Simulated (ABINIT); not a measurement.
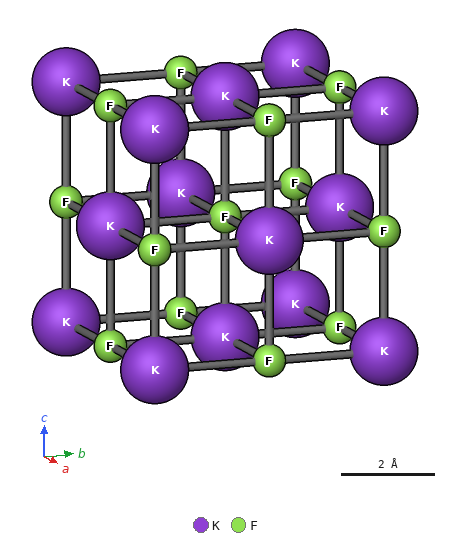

The structure (ball-and-stick view of the cell 4 times as large as that of the calculation, set on its symmetry axes, seen slightly off an axis). Near neighbours in the crystal (not all of them lie inside the picture): K has 6 F at 2.65 Å; F has 6 K at 2.65 Å.

**Dielectric calculation of KF (part 1 of 2)**

- system: KF (Fm-3m, 2 atoms in the cell)
- method: Kohn-Sham DFT of a periodic cell, PBEsol, PseudoDojo NC SR PBEsol v0.4.1 standard, no spin polarisation (ABINIT 10.8.3)

The structure derives from an entry of the Crystallography Open Database.

What the program printed
```
.Version 10.8.3 of ABINIT
 DATASET    1 : space group Fm -3 m (#225); Bravais cF (face-center cubic)
================================================================================
 Values of the parameters that define the memory need for DATASET  1.
     intxc =       0    ionmov =       0      iscf =       7    lmnmax =       6
     lnmax =       6     mgfft =      45  mpssoang =       3    mqgrid =    3001
     natom =       2  nloc_mem =       1    nspden =       1   nspinor =       1
    nsppol =       1      nsym =      48    n1xccc =    2501    ntypat =       2
    occopt =       1   xclevel =       2
       mpw =        3284          nfft =       91125          nkpt =          10
================================================================================
================================================================================

 DATASET    2 : space group Fm -3 m (#225); Bravais cF (face-center cubic)
================================================================================
 Values of the parameters that define the memory need for DATASET  2 (RF).
     intxc =       0      iscf =      -3    lmnmax =       6     lnmax =       6
     mgfft =      45  mpssoang =       3    mqgrid =    3001     natom =       2
  nloc_mem =       1    nspden =       1   nspinor =       1    nsppol =       1
      nsym =      48    n1xccc =    2501    ntypat =       2    occopt =       1
   xclevel =       2
      nfft =       91125          nkpt =         128
================================================================================
================================================================================

 DATASET    3 : space group Fm -3 m (#225); Bravais cF (face-center cubic)
================================================================================
 Values of the parameters that define the memory need for DATASET  3 (RF).
     intxc =       0      iscf =       7    lmnmax =       6     lnmax =       6
     mgfft =      45  mpssoang =       3    mqgrid =    3001     natom =       2
  nloc_mem =       1    nspden =       1   nspinor =       1    nsppol =       1
      nsym =      48    n1xccc =    2501    ntypat =       2    occopt =       1
   xclevel =       2
      nfft =       91125          nkpt =         128
================================================================================
================================================================================

--------------------------------------------------------------------------------
------------- Echo of variables that govern the present computation ------------
--------------------------------------------------------------------------------
 -outvars: echo values of preprocessed input variables --------
            acell      1.0000000000E+00  1.0000000000E+00  1.0000000000E+00 Bohr
              amu      3.90983000E+01  1.89984032E+01
          chkprim           0
      chksymtnons           0
           diemac      6.00000000E+00
             ecut      4.20000000E+01 Hartree
           ecutsm      5.00000000E-01 Hartree
           getddk1          0
           getddk2          0
           getddk3          2
           getwfk1          0
           getwfk2          1
           getwfk3          1
             iscf1          7
             iscf2         -3
             iscf3          7
              ixc     -116133
           jdtset        1    2    3
                       outvar_i_n : Printing only first  50 k-points.
           kptopt1          1
           kptopt2          2
           kptopt3          2
         kptrlatt        4   -4    4     -4    4    4     -4   -4    4
          kptrlen      4.00799647E+01
            natom           2
            nband1          8
            nband2          8
            nband3          8
           ndtset           3
            ngfft          45      45      45
             nkpt1         10
             nkpt2        128
             nkpt3        128
             nqpt1          0
             nqpt2          1
             nqpt3          1
            nstep          80
             nsym          48
           ntypat           2
        optdriver1          0
        optdriver2          1
        optdriver3          1
           prtden           0
        prtebands           0
           prteig           0
            prtwf1          1
            prtwf2          1
            prtwf3          0
           rfelfd1          0
           rfelfd2          2
           rfelfd3          3
            rprim      0.0000000000E+00  5.0099955844E+00  5.0099955844E+00
                       5.0099955844E+00  0.0000000000E+00  5.0099955844E+00
                       5.0099955844E+00  5.0099955844E+00  0.0000000000E+00
           shiftk      5.00000000E-01  5.00000000E-01  5.00000000E-01
          spgroup         225
           tolsym      1.00000000E-06
           tolvrs1     1.00000000E-15
           tolvrs2     0.00000000E+00
           tolvrs3     1.00000000E-09
           tolwfr1     0.00000000E+00
           tolwfr2     1.00000000E-18
           tolwfr3     0.00000000E+00
            typat      1  2
                       outvars : Printing only first  50 k-points.
           xangst      0.0000000000E+00  0.0000000000E+00  0.0000000000E+00
                       2.6511754882E+00  2.6511754882E+00  2.6511754882E+00
            xcart      0.0000000000E+00  0.0000000000E+00  0.0000000000E+00
                       5.0099955844E+00  5.0099955844E+00  5.0099955844E+00
             xred      0.0000000000E+00  0.0000000000E+00  0.0000000000E+00
                       5.0000000000E-01  5.0000000000E-01  5.0000000000E-01
            znucl       19.00000    9.00000

================================================================================

 chkinp: Checking input parameters for consistency, jdtset=   1.

 chkinp: Checking input parameters for consistency, jdtset=   2.

 chkinp: Checking input parameters for consistency, jdtset=   3.

================================================================================
== DATASET  1 ==================================================================

--- !DatasetInfo
iteration_state: {dtset: 1, }
dimensions: {natom: 2, nkpt: 10, mband: 8, nsppol: 1, nspinor: 1, nspden: 1, mpw: 3284, }
cutoff_energies: {ecut:  42.0, pawecutdg:  -1.0, }
electrons: {nelect:   1.60000000E+01, charge:   0.00000000E+00, occopt:   1.00000000E+00, tsmear:   1.00000000E-02, }
meta: {optdriver: 0, ionmov: 0, optcell: 0, iscf: 7, paral_kgb: 0, }
...

 Real(R)+Recip(G) space primitive vectors, cartesian coordinates (Bohr,Bohr^-1):
 R(1)=  0.0000000  5.0099956  5.0099956  G(1)= -0.0998005  0.0998005  0.0998005
 R(2)=  5.0099956  0.0000000  5.0099956  G(2)=  0.0998005 -0.0998005  0.0998005
 R(3)=  5.0099956  5.0099956  0.0000000  G(3)=  0.0998005  0.0998005 -0.0998005
 Unit cell volume ucvol=  2.5150234E+02 bohr^3
 Angles (23,13,12)=  6.00000000E+01  6.00000000E+01  6.00000000E+01 degrees

 getcut: wavevector=  0.0000  0.0000  0.0000  ngfft=  45  45  45
         ecut(hartree)=     42.000   => boxcut(ratio)=   2.12868

--- Pseudopotential description ------------------------------------------------
- pspini: atom type   1  psp file is ./K.upf
  19.00000   9.00000  180301                  znucl, zion, pspdat
12 -116133 2 -1 2250                          pspcod,pspxc,lmax,lloc,mmax
     nproj     2     2     2

- pspini: atom type   2  psp file is ./F.upf
   9.00000   7.00000  180301                  znucl, zion, pspdat
12 -116133 2 -1 832                           pspcod,pspxc,lmax,lloc,mmax
     nproj     2     2     1

   2.11572630E+02                                ecore*ucvol(ha*bohr**3)
--------------------------------------------------------------------------------

================================================================================

--- !BeginCycle
iteration_state: {dtset: 1, }
solver: {iscf: 7, nstep: 80, nline: 4, wfoptalg: 0, }
tolerances: {tolvrs: 1.00E-15, }
...

     iter   Etot(hartree)      deltaE(h)  residm     vres2
 ETOT  1  -54.503466570632    -5.450E+01 2.753E-01 2.148E+02
 ETOT  2  -54.664888433908    -1.614E-01 3.108E-04 3.261E+01
 ETOT  3  -54.666743092973    -1.855E-03 9.425E-05 2.721E+01
 ETOT  4  -54.669613729386    -2.871E-03 3.732E-05 3.449E+00
 ETOT  5  -54.670141550961    -5.278E-04 3.023E-06 7.023E-02
 ETOT  6  -54.670145262737    -3.712E-06 5.243E-08 1.314E-03
 ETOT  7  -54.670145308159    -4.542E-08 8.958E-10 7.385E-04
 ETOT  8  -54.670145392575    -8.442E-08 6.293E-10 2.797E-06
 ETOT  9  -54.670145392916    -3.408E-10 8.744E-12 8.518E-09
 ETOT 10  -54.670145392916    -8.527E-14 2.167E-13 1.901E-09
 ETOT 11  -54.670145392919    -3.674E-12 2.203E-15 8.740E-11
 ETOT 12  -54.670145392915     4.228E-12 1.522E-16 2.585E-12
 ETOT 13  -54.670145392917    -1.997E-12 6.427E-18 2.318E-14
 ETOT 14  -54.670145392914     2.835E-12 3.111E-20 2.029E-15
 ETOT 15  -54.670145392917    -2.423E-12 1.096E-21 6.125E-17

 At SCF step   15       vres2   =  6.12E-17 < tolvrs=  1.00E-15 =>converged.

 Cartesian components of stress tensor (hartree/bohr^3)
  sigma(1 1)=  5.54795763E-08  sigma(3 2)=  0.00000000E+00
  sigma(2 2)=  5.54795763E-08  sigma(3 1)=  0.00000000E+00
  sigma(3 3)=  5.54795763E-08  sigma(2 1)=  0.00000000E+00

--- !ResultsGS
iteration_state: {dtset: 1, }
comment   : Summary of ground state results
lattice_vectors:
- [  0.0000000,   5.0099956,   5.0099956, ]
- [  5.0099956,   0.0000000,   5.0099956, ]
- [  5.0099956,   5.0099956,   0.0000000, ]
lattice_lengths: [   7.08520,    7.08520,    7.08520, ]
lattice_angles: [ 60.000,  60.000,  60.000, ] # degrees, (23, 13, 12)
lattice_volume:   2.5150234E+02
convergence: {deltae: -2.423E-12, res2:  6.125E-17, residm:  1.096E-21, diffor: null, }
etotal    :  -5.46701454E+01
entropy   :   0.00000000E+00
fermie    :   4.06975967E-03
cartesian_stress_tensor: # hartree/bohr^3
- [  5.54795763E-08,   0.00000000E+00,   0.00000000E+00, ]
- [  0.00000000E+00,   5.54795763E-08,   0.00000000E+00, ]
- [  0.00000000E+00,   0.00000000E+00,   5.54795763E-08, ]
pressure_GPa:  -1.6323E-03
xred      :
- [  0.0000E+00,   0.0000E+00,   0.0000E+00,  K]
- [  5.0000E-01,   5.0000E-01,   5.0000E-01,  F]
cartesian_forces: # hartree/bohr
- [ -0.00000000E+00,  -0.00000000E+00,  -0.00000000E+00, ]
- [ -0.00000000E+00,  -0.00000000E+00,  -0.00000000E+00, ]
force_length_stats: {min:   0.00000000E+00, max:   0.00000000E+00, mean:   0.00000000E+00, }
...

 Integrated electronic density in atomic spheres:
 ------------------------------------------------
 Atom  Sphere_radius  Integrated_density
    1        2.00000          6.93431773
    2        2.00000          6.99894672
================================================================================

 ----iterations are completed or convergence reached----

 Mean square residual over all n,k,spin=   44.394E-23; max=  10.957E-22
 reduced coordinates (array xred) for    2 atoms
       0.000000000000      0.000000000000      0.000000000000
       0.500000000000      0.500000000000      0.500000000000
 rms dE/dt=  0.0000E+00; max dE/dt=  0.0000E+00; dE/dt below (all hartree)
    1       0.000000000000      0.000000000000      0.000000000000
    2       0.000000000000      0.000000000000      0.000000000000

 cartesian coordinates (angstrom) at end:
    1      0.00000000000000     0.00000000000000     0.00000000000000
    2      2.65117548819055     2.65117548819055     2.65117548819055

 cartesian forces (hartree/bohr) at end:
    1     -0.00000000000000    -0.00000000000000    -0.00000000000000
    2     -0.00000000000000    -0.00000000000000    -0.00000000000000
 frms,max,avg= 0.0000000E+00 0.0000000E+00   0.000E+00  0.000E+00  0.000E+00 h/b

 cartesian forces (eV/Angstrom) at end:
    1     -0.00000000000000    -0.00000000000000    -0.00000000000000
    2     -0.00000000000000    -0.00000000000000    -0.00000000000000
 frms,max,avg= 0.0000000E+00 0.0000000E+00   0.000E+00  0.000E+00  0.000E+00 e/A
 length scales=  1.000000000000  1.000000000000  1.000000000000 bohr
              =  0.529177210544  0.529177210544  0.529177210544 angstroms
 Fermi (or HOMO) energy (hartree) =   0.00407   Average Vxc (hartree)=  -0.32411
 Eigenvalues (hartree) for nkpt=  10  k points:
 kpt#   1, nband=  8, wtk=  0.09375, kpt= -0.1250 -0.2500  0.0000 (reduced coord)
  -0.94310   -0.67475   -0.33562   -0.33340   -0.33242   -0.01077    0.00194    0.00308
 prteigrs : prtvol=0 or 1, do not print more k-points.

--- !EnergyTerms
iteration_state     : {dtset: 1, }
comment             : Components of total free energy in Hartree
kinetic             :  2.64525528920522E+01
hartree             :  1.39153077259531E+01
xc                  : -1.18142045254020E+01
Ewald energy        : -3.65937654420806E+01
psp_core            :  8.41235243338212E-01
local_psp           : -4.91152076084956E+01
non_local_psp       :  1.64393632171804E+00
total_energy        : -5.46701453929168E+01
total_energy_eV     : -1.48765044241060E+03
band_energy         : -5.29312345200618E+00
...

 Cartesian components of stress tensor (hartree/bohr^3)
  sigma(1 1)=  5.54795763E-08  sigma(3 2)=  0.00000000E+00
  sigma(2 2)=  5.54795763E-08  sigma(3 1)=  0.00000000E+00
  sigma(3 3)=  5.54795763E-08  sigma(2 1)=  0.00000000E+00

-Cartesian components of stress tensor (GPa)         [Pressure= -1.6323E-03 GPa]
- sigma(1 1)=  1.63226549E-03  sigma(3 2)=  0.00000000E+00
- sigma(2 2)=  1.63226549E-03  sigma(3 1)=  0.00000000E+00
- sigma(3 3)=  1.63226549E-03  sigma(2 1)=  0.00000000E+00

================================================================================
== DATASET  2 ==================================================================

--- !DatasetInfo
iteration_state: {dtset: 2, }
dimensions: {natom: 2, nkpt: 128, mband: 8, nsppol: 1, nspinor: 1, nspden: 1, mpw: 3284, }
cutoff_energies: {ecut:  42.0, pawecutdg:  -1.0, }
electrons: {nelect:   1.60000000E+01, charge:   0.00000000E+00, occopt:   1.00000000E+00, tsmear:   1.00000000E-02, }
meta: {optdriver: 1, rfelfd: 2, }
...

 mkfilename : getwfk/=0, take file _WFK from output of DATASET   1.

 Real(R)+Recip(G) space primitive vectors, cartesian coordinates (Bohr,Bohr^-1):
 R(1)=  0.0000000  5.0099956  5.0099956  G(1)= -0.0998005  0.0998005  0.0998005
 R(2)=  5.0099956  0.0000000  5.0099956  G(2)=  0.0998005 -0.0998005  0.0998005
 R(3)=  5.0099956  5.0099956  0.0000000  G(3)=  0.0998005  0.0998005 -0.0998005
 Unit cell volume ucvol=  2.5150234E+02 bohr^3
 Angles (23,13,12)=  6.00000000E+01  6.00000000E+01  6.00000000E+01 degrees
 setup1 : take into account q-point for computing boxcut.

 getcut: wavevector=  0.0000  0.0000  0.0000  ngfft=  45  45  45
         ecut(hartree)=     42.000   => boxcut(ratio)=   2.12868
```

Timing: the ABINIT run behind this (2 atoms in its input) needed 7.9 min of wall time on one thread of Arm Neoverse V1. The host was shared with other jobs.
